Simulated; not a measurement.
# B₂H₇NSi: single points with varied inputs

How do the results and run time of B₂H₇NSi respond when the settings are drawn wide?

The runs use an electronic-structure code, Gaussian basis; the settings change from run to run.

**1. The molecule**

An earlier PBE0-D4 in a triple-zeta def2 set relaxation fixed the geometry.

11 atoms, charge 0, spin multiplicity 1.

Atoms are counted from 1 here; the program's logs count them from 0.

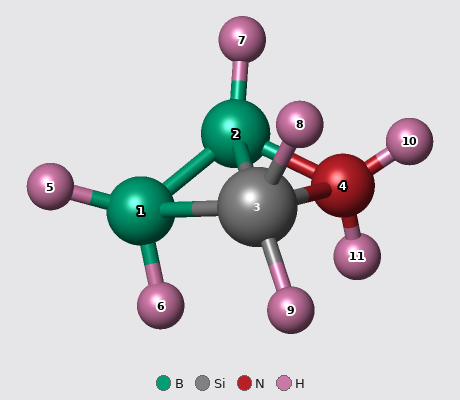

The structure; boron teal, silicon grey, nitrogen red, hydrogen pink; atoms are numbered from 1 in the order of the file.

**2. MP2/def2-mTZVP**

Set apart from the defaults: a grid of angular degree 23, correlated electrons set to all.

File in.yaml:

```yaml
crystal:
  periodic: [false, false, false]
  atoms:
    - {symbol: B, position_ang: [-0.250584, 1.458214, 0.095522]}
    - {symbol: B, position_ang: [-0.369232, 0.299638, -1.040171]}
    - {symbol: Si, position_ang: [0.831152, -0.177520, 0.684305]}
    - {symbol: N, position_ang: [-0.520576, -1.072032, -0.323287]}
    - {symbol: H, position_ang: [0.162233, 2.567270, -0.071121]}
    - {symbol: H, position_ang: [-0.889859, 1.254058, 1.119984]}
    - {symbol: H, position_ang: [0.073615, 0.194441, -2.148325]}
    - {symbol: H, position_ang: [2.063669, -0.855048, 0.188899]}
    - {symbol: H, position_ang: [0.642145, -0.624802, 2.086462]}
    - {symbol: H, position_ang: [-0.328546, -1.930537, -0.823419]}
    - {symbol: H, position_ang: [-1.348617, -1.170581, 0.251649]}
basis:
  gaussian: {orbitals: def2-mTZVP, final_grid: {core_spheres: 8, valence_spheres: 7, degree: 23}}
hamiltonian: {xc: {name: HF}}
correlation: {method: mp2, electrons: all}
output: {forces: true}
```

Run with:

```sh
$ dft run in.yaml --threads 2 --pin off --events-out ev --progress --plain --max-ram 4352MiB
```

Output (excerpt; [...] marks lines left out):

```text
Functional definition: HF
  name "HF"
  cite "Fock, Z. Phys. 61, 126 (1930) doi:10.1007/BF01340294"
  parent pbe
[...]
944 factors; integrals over basis functions are off by at most 9.1e-4 eV
[...]
mean field -10797.78293068 eV, -396.8112037024 hartree, gradient 5.8e-6 eV, S^2 0.000000; 0 other end points of the search recorded, 0 dependent functions left out
reference -10797.78293068 eV, -396.8112037024 hartree; 19, 19 occupied and 81, 81 virtual orbitals, 944 factors
second order -14.15398570 eV of doubles, -0.00000000 eV of singles
[...]
Total energy: -10811.93691638 eV, -397.3313530830 hartree
Atom 0 at    -0.250584     1.458214     0.095522 Å, force    -0.156364    -0.082540     0.119437 eV/Å
Atom 1 at    -0.369232     0.299638    -1.040171 Å, force    -0.025981     0.189156    -0.206391 eV/Å
Atom 2 at     0.831152    -0.177520     0.684305 Å, force     0.355015    -0.214039     0.106392 eV/Å
Atom 3 at    -0.520576    -1.072032    -0.323287 Å, force     0.128477     0.220831     0.139963 eV/Å
Atom 4 at     0.162233     2.567270    -0.071121 Å, force    -0.034497    -0.187884     0.001561 eV/Å
Atom 5 at    -0.889859     1.254058     1.119984 Å, force     0.031153     0.138220    -0.197911 eV/Å
Atom 6 at     0.073615     0.194441    -2.148325 Å, force    -0.016174     0.032169     0.176397 eV/Å
Atom 7 at     2.063669    -0.855048     0.188899 Å, force    -0.070163     0.060582     0.012858 eV/Å
Atom 8 at     0.642145    -0.624802     2.086462 Å, force    -0.011829     0.064514    -0.088014 eV/Å
Atom 9 at    -0.328546    -1.930537    -0.823419 Å, force     0.018624    -0.170234    -0.127962 eV/Å
Atom 10 at    -1.348617    -1.170581     0.251649 Å, force    -0.218262    -0.050775     0.063670 eV/Å
Dipole moment:    -0.103862    -0.990952     0.042593 e Å
```

It took 2.3 s on 2 threads of Arm Neoverse V1, shared host.

Largest force 0.428 eV/Å, dipole 4.79 D.

**3. r2SCAN0/6-31G**

Edit in.yaml of step 2 so:

```diff
@@ -15,5 +15,4 @@
 basis:
-  gaussian: {orbitals: def2-mTZVP, final_grid: {core_spheres: 8, valence_spheres: 7, degree: 23}}
-hamiltonian: {xc: {name: HF}}
-correlation: {method: mp2, electrons: all}
+  gaussian: {orbitals: 6-31G}
+hamiltonian: {xc: {name: r2SCAN0}}
 output: {forces: true}
```

The command is unchanged.

Output:

```text
Functional definition: r2SCAN0
  name "r2SCAN0"
  cite "Bursch, Neugebauer, Ehlert & Grimme, J. Chem. Phys. 156, 134105 (2022) doi:10.1063/5.0086040"
  cite "Furness, Kaplan, Ning, Perdew & Sun, J. Phys. Chem. Lett. 11, 8208 (2020) doi:10.1021/acs.jpclett.0c02405"
  cite "Furness, Kaplan, Ning, Perdew & Sun, J. Phys. Chem. Lett. 11, 9248 (2020) doi:10.1021/acs.jpclett.0c03077"
  parent r2scan
  parameter a = 0.25
  parameter k0 = 0.174
  parameter k1 = 0.065
  parameter a1 = 4.9479
  exchange = (1 - a)*r2scan_x(k0 = k0, k1 = k1, a1 = a1) + a*exact_x
  correlation = r2scan_c
748 factors; integrals over basis functions are off by at most 2.1e-4 eV
mean field evaluation 1: about -10824.1508 eV, gradient 4.0e1 eV
mean field evaluation 2: about -10823.2453 eV, gradient 4.4e1 eV
mean field evaluation 4: about -10828.2659 eV, gradient 1.6e0 eV
mean field evaluation 8: about -10828.4680 eV, gradient 1.6e-1 eV
mean field evaluation 16: about -10828.4681 eV, gradient 7.9e-5 eV
mean field -10828.46812815 eV, -397.9388639102 hartree, gradient 7.9e-5 eV, S^2 0.000000; 0 other end points of the search recorded, 0 dependent functions left out
the calculation of the forces begins
reference -10828.46813526 eV, -397.9388641715 hartree; 19, 19 occupied and 35, 35 virtual orbitals, 748 factors
Total energy: -10828.46813526 eV, -397.9388641715 hartree
Atom 0 at    -0.250584     1.458214     0.095522 Å, force    -0.294345     0.331954     0.194256 eV/Å
Atom 1 at    -0.369232     0.299638    -1.040171 Å, force    -0.208918     0.385817    -0.749098 eV/Å
Atom 2 at     0.831152    -0.177520     0.684305 Å, force     1.415232    -0.040704     0.721781 eV/Å
Atom 3 at    -0.520576    -1.072032    -0.323287 Å, force    -0.610026    -0.681799    -0.152730 eV/Å
Atom 4 at     0.162233     2.567270    -0.071121 Å, force    -0.035206    -0.127575    -0.004874 eV/Å
Atom 5 at    -0.889859     1.254058     1.119984 Å, force    -0.284512     0.315081    -0.154713 eV/Å
Atom 6 at     0.073615     0.194441    -2.148325 Å, force    -0.044924     0.010229     0.077285 eV/Å
Atom 7 at     2.063669    -0.855048     0.188899 Å, force     0.164785    -0.159047    -0.066453 eV/Å
Atom 8 at     0.642145    -0.624802     2.086462 Å, force    -0.028485    -0.075949     0.191827 eV/Å
Atom 9 at    -0.328546    -1.930537    -0.823419 Å, force     0.003765     0.052625    -0.028289 eV/Å
Atom 10 at    -1.348617    -1.170581     0.251649 Å, force    -0.077368    -0.010630    -0.028992 eV/Å
Dipole moment:    -0.144747    -1.019048     0.026280 e Å
```

It took 2.8 s on 2 threads of Arm Neoverse V1, shared host.

Largest force 1.589 eV/Å, dipole 4.95 D.

**4. BLYP/aug-pcseg-2**

This run has charge +1, multiplicity 2, finite nuclei, D3(BJ) dispersion, relativity set to none.

Edit in.yaml of step 3 so:

```diff
@@ -15,4 +15,6 @@
 basis:
-  gaussian: {orbitals: 6-31G}
-hamiltonian: {xc: {name: r2SCAN0}}
+  gaussian: {orbitals: aug-pcseg-2, nuclear_model: gaussian}
+total_charge: 1
+magnetization: {spin_polarized: true, initial_magnetization: 1}
+hamiltonian: {xc: {name: BLYP}, dispersion: d3bj, pseudopotentials: {relativity: none}}
 output: {forces: true}
```

The command is unchanged.

Output (excerpt; [...] marks lines left out):

```text
Functional definition: BLYP
  name "BLYP"
  cite "Becke, Phys. Rev. A 38, 3098 (1988) doi:10.1103/PhysRevA.38.3098"
  cite "Lee, Yang & Parr, Phys. Rev. B 37, 785 (1988) doi:10.1103/PhysRevB.37.785"
[...]
1341 factors; their error is unknown
[...]
mean field -10825.23305808 eV, -397.8199772781 hartree, gradient 2.6e-5 eV, S^2 0.753968; 2 other end points of the search recorded, 0 dependent functions left out
[...]
reference -10825.23346077 eV, -397.8199920764 hartree; 19, 18 occupied and 330, 331 virtual orbitals, 1341 factors
Total energy: -10825.75056820 eV, -397.8389954242 hartree
Atom 0 at    -0.250584     1.458214     0.095522 Å, force    -0.213212     2.483909     1.296616 eV/Å
Atom 1 at    -0.369232     0.299638    -1.040171 Å, force     0.848032    -2.426091    -1.291692 eV/Å
Atom 2 at     0.831152    -0.177520     0.684305 Å, force     0.295647    -1.961302     0.733583 eV/Å
Atom 3 at    -0.520576    -1.072032    -0.323287 Å, force     0.046907     0.842343    -0.308150 eV/Å
Atom 4 at     0.162233     2.567270    -0.071121 Å, force    -0.222323    -0.231172    -0.113714 eV/Å
Atom 5 at    -0.889859     1.254058     1.119984 Å, force     0.178047     0.194614    -0.114062 eV/Å
Atom 6 at     0.073615     0.194441    -2.148325 Å, force    -0.390727     0.486236     0.055331 eV/Å
Atom 7 at     2.063669    -0.855048     0.188899 Å, force     0.065727     0.637016    -0.325791 eV/Å
Atom 8 at     0.642145    -0.624802     2.086462 Å, force    -0.136165     0.505016     0.041314 eV/Å
Atom 9 at    -0.328546    -1.930537    -0.823419 Å, force    -0.033662    -0.353291    -0.335867 eV/Å
Atom 10 at    -1.348617    -1.170581     0.251649 Å, force    -0.438272    -0.177277     0.362432 eV/Å
Dipole moment:    -0.171537    -0.490844    -0.018434 e Å
```

It took 20 s on 2 threads of Arm Neoverse V1, shared host; peak memory 0.74 GiB.

Largest force 2.876 eV/Å, ⟨S²⟩ 0.754.

**5. PBE-QIDH/ANO-RCC-VTZP**

Options: charge +1, multiplicity 2, the search for lower states set to off.

Edit in.yaml of step 4 so:

```diff
@@ -15,6 +15,6 @@
 basis:
-  gaussian: {orbitals: aug-pcseg-2, nuclear_model: gaussian}
+  gaussian: {orbitals: ANO-RCC-VTZP}
 total_charge: 1
 magnetization: {spin_polarized: true, initial_magnetization: 1}
-hamiltonian: {xc: {name: BLYP}, dispersion: d3bj, pseudopotentials: {relativity: none}}
-output: {forces: true}
+hamiltonian: {xc: {name: PBE-QIDH}}
+scf: {lower_state_search: off}
```

The command is unchanged.

Output (excerpt; [...] marks lines left out):

```text
Functional definition: PBE-QIDH
  name "PBE-QIDH"
  cite "Brémond, Sancho-García, Pérez-Jiménez & Adamo, J. Chem. Phys. 141, 031101 (2014) doi:10.1063/1.4890314"
  cite "Perdew, Burke & Ernzerhof, Phys. Rev. Lett. 77, 3865 (1996) doi:10.1103/PhysRevLett.77.3865"
[...]
1284 factors; integrals over basis functions are off by at most 1.1e-3 eV
[...]
mean field -10829.02774980 eV, -397.9594296264 hartree, gradient 3.3e-6 eV, S^2 0.769548; 0 other end points of the search recorded, 0 dependent functions left out
8 core orbitals not correlated: weight in the atoms' cores, before any rotation towards them, 1.000 or more for the frozen orbitals, at most 0.000 for the correlated occupied ones
reference -10829.02776266 eV, -397.9594300992 hartree; 11, 10 occupied and 203, 204 virtual orbitals, 1284 factors
second order -16.44361072 eV of doubles, -0.00000000 eV of singles
Total energy: -10834.50896623 eV, -398.1608606152 hartree
Relativity: scalar
Checks for a lower state left out: stability, starts, cluster_reference, orbital_swaps, neighbouring_geometries, increment
```

Run time: 19 s. Hardware: 2 threads of Arm Neoverse V1, shared host; peak memory 0.71 GiB.

⟨S²⟩ 0.770.

**6. RPA/cc-pVDZ**

Edit in.yaml of step 5 so:

```diff
@@ -15,6 +15,4 @@
 basis:
-  gaussian: {orbitals: ANO-RCC-VTZP}
-total_charge: 1
-magnetization: {spin_polarized: true, initial_magnetization: 1}
-hamiltonian: {xc: {name: PBE-QIDH}}
-scf: {lower_state_search: off}
+  gaussian: {orbitals: cc-pVDZ}
+hamiltonian: {xc: {name: r2SCAN}}
+correlation: {method: rpa}
```

Launched as before.

Output (excerpt; [...] marks lines left out):

```text
Functional definition: r2SCAN
  name "r2SCAN"
  cite "Furness, Kaplan, Ning, Perdew & Sun, J. Phys. Chem. Lett. 11, 8208 (2020) doi:10.1021/acs.jpclett.0c02405"
  cite "Furness, Kaplan, Ning, Perdew & Sun, J. Phys. Chem. Lett. 11, 9248 (2020) doi:10.1021/acs.jpclett.0c03077"
  parent r2scan
[...]
882 factors; integrals over basis functions are off by at most 1.2e-3 eV
[...]
mean field -10831.16568538 eV, -398.0379973099 hartree, gradient 1.4e-6 eV, S^2 0.000000; 0 other end points of the search recorded, 0 dependent functions left out
8 core orbitals not correlated: weight in the atoms' cores, before any rotation towards them, 1.000 or more for the frozen orbitals, at most 0.000 for the correlated occupied ones
reference -10796.52014190 eV, -396.7647970705 hartree; 11, 11 occupied and 76, 76 virtual orbitals, 882 factors
Total energy: -10817.92152341 eV, -397.5512833347 hartree
```

Run time: 4.8 s. Hardware: 2 threads of Arm Neoverse V1, shared host.

(Continued in part 2 of 2.)
